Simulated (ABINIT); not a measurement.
## TePb (Fm-3m): G0W0 with ABINIT, start to end

Wanted: ground state, empty states, screening and self-energy for TePb (Fm-3m).

Method: LDA and many-body steps on it, plane waves, in ABINIT 10.8.3.

**What was measured.**

- Gap 0.19 eV: electronic band gap at 4 K; 4 K; bulk crystal (quoted in “Lattice Properties of PbX (X = S, Se, Te): Experimental Studies and ab initio Calculations Including Spin-Orbit Effects”, 2008, arxiv:0808.3152).

- Gap 0.37 eV: thermally activated gap from Seebeck maximum; Seebeck coefficient maximum; bulk crystal (Bridgman-grown p-type crystal, maximum near 450-500 K) (“Site-Specific Contributions to the Band Inversion in a Topological Crystalline Insulator”, 2015, arxiv:1506.06328).

- Gap 0.32 eV: direct gap at L; earlier experiment (Expt. column of Table 1); 300 K; bulk crystal (literature value) (quoted in “Electronic band structure of epitaxial PbTe (111) thin films observed by angle-resolved photoemission spectroscopy”, 2017, arxiv:1704.07516).

**1. The structure**

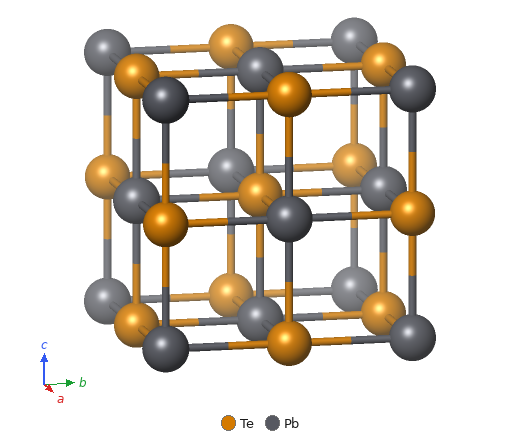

The starting structure, seen slightly off an axis (tellurium orange, lead dark grey). This picture shows the conventional cell, with its axes. Some periodic images of atoms are drawn too.

The cell and positions come from the Crystallography Open Database and are kept as given unless a step says otherwise. Spin-orbit coupling is left out unless a step names it.

**2. Ground state**

This step: ABINIT 10.8.3; DFT, LDA, plane waves, norm-conserving pseudopotentials.

The ground-state density comes first.

Contents of run.abi:

```
acell 3*1.0 Angstrom
rprim 
  0.000000000000 3.231000000000 3.231000000000
  3.231000000000 -0.000000000000 3.231000000000
  3.231000000000 3.231000000000 -0.000000000000
ntypat 2
znucl 52 82
natom 2
typat 1 2
xred 
  0.500000000000 0.500000000000 0.500000000000
  0.000000000000 0.000000000000 0.000000000000
pp_dirpath "pseudos"
pseudos "Te.upf, Pb.upf"
ecut 34
ngkpt 6 6 6
nshiftk 1
shiftk 0 0 0
kptopt 1
chksymbreak 0
nband 20
occopt 1
tolvrs 1e-10
nstep 60
prtwf 0
optforces 0
optstress 0
indata_prefix "in"
outdata_prefix "out"
tmpdata_prefix "tmp"
```

Started as:

```
> OMP_NUM_THREADS=1 mpirun -n 4 abinit run.abi > log
```

Numbers of over 12 decimals in the logs are rounded to 6 here.

Log:

```text
.Version 10.8.3 of ABINIT. v10.8.2 released Aug 2026.

 Symmetries : space group Fm -3 m (#225); Bravais cF (face-center cubic)
================================================================================
 Values of the parameters that define the memory need of the present run
     intxc =       0    ionmov =       0      iscf =       7    lmnmax =       6
     lnmax =       6     mgfft =      48  mpssoang =       3    mqgrid =    3001
     natom =       2  nloc_mem =       1    nspden =       1   nspinor =       1
    nsppol =       1      nsym =      48    n1xccc =    2501    ntypat =       2
    occopt =       1   xclevel =       1
-    mband =          20        mffmem =           1         mkmem =           4
       mpw =        4333          nfft =      110592          nkpt =          16
================================================================================
  Rough estimation (10% accuracy) of disk space for files :
================================================================================

--------------------------------------------------------------------------------
------------- Echo of variables that govern the present computation ------------
--------------------------------------------------------------------------------
 -outvars: echo values of preprocessed input variables --------
            acell      1.8897261259E+00  1.8897261259E+00  1.8897261259E+00 Bohr

      chksymbreak           0
             ecut      3.40000000E+01 Hartree
-          fftalg         312

              ixc       -1012
              kpt      0.00000000E+00  0.00000000E+00  0.00000000E+00
                       1.66666667E-01  0.00000000E+00  0.00000000E+00
                       3.33333333E-01  0.00000000E+00  0.00000000E+00
                       5.00000000E-01  0.00000000E+00  0.00000000E+00
                       1.66666667E-01  1.66666667E-01  0.00000000E+00
                       3.33333333E-01  1.66666667E-01  0.00000000E+00
                       5.00000000E-01  1.66666667E-01  0.00000000E+00
                      -3.33333333E-01  1.66666667E-01  0.00000000E+00
                      -1.66666667E-01  1.66666667E-01  0.00000000E+00
   [... 5 further rows ...]
                      -3.33333333E-01  3.33333333E-01  1.66666667E-01
                      -3.33333333E-01  5.00000000E-01  1.66666667E-01
         kptrlatt        6    0    0      0    6    0      0    0    6
          kptrlen      5.18086259E+01
P           mkmem           4
            natom           2
            nband          20
            ngfft          48      48      48
             nkpt          16
            nstep          60
             nsym          48
           ntypat           2
              occ      2.000000  2.000000  2.000000  2.000000  2.000000  2.000000
                       2.000000  2.000000  2.000000  2.000000  2.000000  2.000000
                       2.000000  2.000000  2.000000  0.000000  0.000000  0.000000
                       0.000000  0.000000
        optforces           0
        optstress           0
            prtwf           0
            rprim      0.0000000000E+00  3.2310000000E+00  3.2310000000E+00
[...]
spgroup         225

           tolvrs      1.00000000E-10

             xred      5.0000000000E-01  5.0000000000E-01  5.0000000000E-01
[...]
znucl       52.00000   82.00000

================================================================================

 chkinp: Checking input parameters for consistency.

================================================================================
== DATASET  1 ==================================================================
-   mpi_nproc: 4, omp_nthreads: 1 (-1 if OMP is not activated)

--- !DatasetInfo
iteration_state: {dtset: 1, }
dimensions: {natom: 2, nkpt: 16, mband: 20, nsppol: 1, nspinor: 1, nspden: 1, mpw: 4333, }
cutoff_energies: {ecut:  34.0, pawecutdg:  -1.0, }
electrons: {nelect:   3.00000000E+01, charge:   0.00000000E+00, occopt:   1.00000000E+00, tsmear:   1.00000000E-02, }

 Real(R)+Recip(G) space primitive vectors, cartesian coordinates (Bohr,Bohr^-1):
 R(1)=  0.0000000  6.1057051  6.1057051  G(1)= -0.0818906  0.0818906  0.0818906
 R(2)=  6.1057051  0.0000000  6.1057051  G(2)=  0.0818906 -0.0818906  0.0818906
 R(3)=  6.1057051  6.1057051  0.0000000  G(3)=  0.0818906  0.0818906 -0.0818906
 Unit cell volume ucvol=  4.5523692E+02 bohr^3
 Angles (23,13,12)=  6.00000000E+01  6.00000000E+01  6.00000000E+01 degrees

 getcut: wavevector=  0.0000  0.0000  0.0000  ngfft=  48  48  48
         ecut(hartree)=     34.000   => boxcut(ratio)=   2.11780

--- Pseudopotential description ------------------------------------------------
- Te Generated using ONCVPSP code by D. R. Hamann
- 52.00000  16.00000  180309                  znucl, zion, pspdat
12 -1012 2 -1 1278                            pspcod,pspxc,lmax,lloc,mmax
     nproj     2     2     2
  pspatm : epsatm=   36.15519577
         --- l  ekb(1:nproj) -->
[...]
pspatm: atomic psp has been read  and splines computed

- Pb Generated using ONCVPSP code by D. R. Hamann
- 82.00000  14.00000  180309                  znucl, zion, pspdat
12 -1012 2 -1 1638                            pspcod,pspxc,lmax,lloc,mmax
     nproj     2     2     2
  pspatm : epsatm=   44.14136491
         --- l  ekb(1:nproj) -->
[...]
2   -3.250355   -0.847110
 pspatm: atomic psp has been read  and splines computed

   2.40889682E+03                                ecore*ucvol(ha*bohr**3)
--------------------------------------------------------------------------------

_setup2: Arith. and geom. avg. npw (full set) are    4307.875    4307.850

================================================================================

--- !BeginCycle
iteration_state: {dtset: 1, }
solver: {iscf: 7, nstep: 60, nline: 4, wfoptalg: 0, }
tolerances: {tolvrs: 1.00E-10, }

     iter   Etot(hartree)      deltaE(h)  residm     vres2
 ETOT  1  -174.69575407301    -1.747E+02 4.085E-01 7.275E+01
 ETOT  2  -174.91703735280    -2.213E-01 2.739E-03 1.451E+01
 ETOT  3  -174.91927207990    -2.235E-03 3.351E-03 5.119E-01
 ETOT  4  -174.91934180102    -6.972E-05 6.397E-04 3.907E-03
 ETOT  5  -174.91934204703    -2.460E-07 5.955E-04 1.558E-04
 ETOT  6  -174.91934206674    -1.971E-08 1.071E-04 2.534E-05
 ETOT  7  -174.91934206977    -3.031E-09 1.887E-04 9.771E-08
 ETOT  8  -174.91934206979    -1.535E-11 1.336E-04 2.354E-09
 ETOT  9  -174.91934206979    -3.809E-12 2.259E-04 4.008E-10
 ETOT 10  -174.91934206978     1.336E-11 1.388E-04 2.979E-13

 At SCF step   10       vres2   =  2.98E-13 < tolvrs=  1.00E-10 =>converged.

--- !ResultsGS
iteration_state: {dtset: 1, }
comment   : Summary of ground state results
lattice_vectors:
- [  0.0000000,   6.1057051,   6.1057051, ]
- [  6.1057051,  -0.0000000,   6.1057051, ]
- [  6.1057051,   6.1057051,  -0.0000000, ]
lattice_lengths: [   8.63477,    8.63477,    8.63477, ]
lattice_angles: [ 60.000,  60.000,  60.000, ] # degrees, (23, 13, 12)
lattice_volume:   4.5523692E+02
convergence: {deltae:  1.336E-11, res2:  2.979E-13, residm:  1.388E-04, diffor:  0.000E+00, }
etotal    :  -1.74919342E+02
entropy   :   0.00000000E+00
fermie    :   1.42413081E-01
cartesian_stress_tensor: null
pressure_GPa: null
xred      :
- [  5.0000E-01,   5.0000E-01,   5.0000E-01, Te]
- [  0.0000E+00,   0.0000E+00,   0.0000E+00, Pb]
cartesian_forces: null
force_length_stats: {min: null, max: null, mean: null, }

 Integrated electronic density in atomic spheres:
 ------------------------------------------------
 Atom  Sphere_radius  Integrated_density
    1        2.00000         11.96823042
    2        2.00000         10.05651867
================================================================================

 ----iterations are completed or convergence reached----

 Mean square residual over all n,k,spin=   53.096E-08; max=  13.878E-05
 reduced coordinates (array xred) for    2 atoms
       0.500000000000      0.500000000000      0.500000000000
       0.000000000000      0.000000000000      0.000000000000
 rms dE/dt=  0.0000E+00; max dE/dt=  0.0000E+00; dE/dt below (all hartree)
    1       0.000000000000      0.000000000000      0.000000000000
    2       0.000000000000      0.000000000000      0.000000000000

 cartesian coordinates (angstrom) at end:
    1      3.231000     3.231000     3.231000
    2      0.000000     0.000000     0.000000
 length scales=  1.889726125908  1.889726125908  1.889726125908 bohr
              =  1.000000000000  1.000000000000  1.000000000000 angstroms
 prteigrs : about to open file out_EIG
 Fermi (or HOMO) energy (hartree) =   0.14241   Average Vxc (hartree)=  -0.37031
 Eigenvalues (hartree) for nkpt=  16  k points:
 kpt#   1, nband= 20, wtk=  0.00463, kpt=  0.0000  0.0000  0.0000 (reduced coord)
  -1.18283   -1.18283   -1.18262   -1.18262   -1.18262   -0.46734   -0.46734   -0.46689
  -0.46689   -0.46689   -0.30080   -0.06840    0.09444    0.09444    0.09444    0.29069
   0.29069    0.29069    0.35823    0.35823
 prteigrs : prtvol=0 or 1, do not print more k-points.

--- !EnergyTerms
iteration_state     : {dtset: 1, }
comment             : Components of total free energy in Hartree
kinetic             :  9.11945195200957E+01
hartree             :  4.08767377920935E+01
xc                  : -4.39967014451963E+01
Ewald energy        : -1.04842845445474E+02
psp_core            :  5.29152346916194E+00
local_psp           : -1.20342564182599E+02
non_local_psp       : -4.31000117778626E+01
total_energy        : -1.74919342069781E+02
total_energy_eV     : -4.75979777895368E+03
band_energy         : -1.68688552389762E+01

== END DATASET(S) ==============================================================
================================================================================

 -outvars: echo values of variables after computation  --------
           etotal     -1.7491934207E+02
            nband          20
             nkpt          16
          spgroup         225
 [... the other variables as echoed above ...]

 Calculation completed.
```

Elapsed: 30 s, on 4 MPI ranks of Intel Xeon at 2.80GHz (Skylake/Cascade Lake), shared host; peak memory 0.37 GiB.

This step gave:

```
total energy               : -4759.7978 eV
gap                        : 0.6555 eV
k of the valence top       : 0.5, 0, 0
k of the conduction bottom : 0.5, 0, 0
least direct gap           : 0.6555 eV
```

The gap is direct, at (0.500, 0.000, 0.000).

(Continued in part 2 of 3.)

[Paths, hosts, dates, memory and timing lines, banners, echoed tables and standing remarks are left out of the program output.]

[Logs are printed without paths, hosts, clocks, repeated set-up lines and the standing remarks that a program may print on its own settings, such as how far it seeks lower states.]

[Runs of the session that timed out or met a known fault of the program may be left out.]

[Hosts, paths, dates, database ids (printed as entryN), source tags and the programs' standing remarks are cut or masked in the printed files.]

[G0W0 gaps are taken among the corrected bands and points alone; a level outside them can change the order at an edge.]

[Where the unnamed code stands beside ABINIT at settings called matched, ABINIT's density can come from a denser mesh and the files from another edition; pairs whose starting gaps differed by over 0.03 eV were left out, so agreement reads better than it is.]
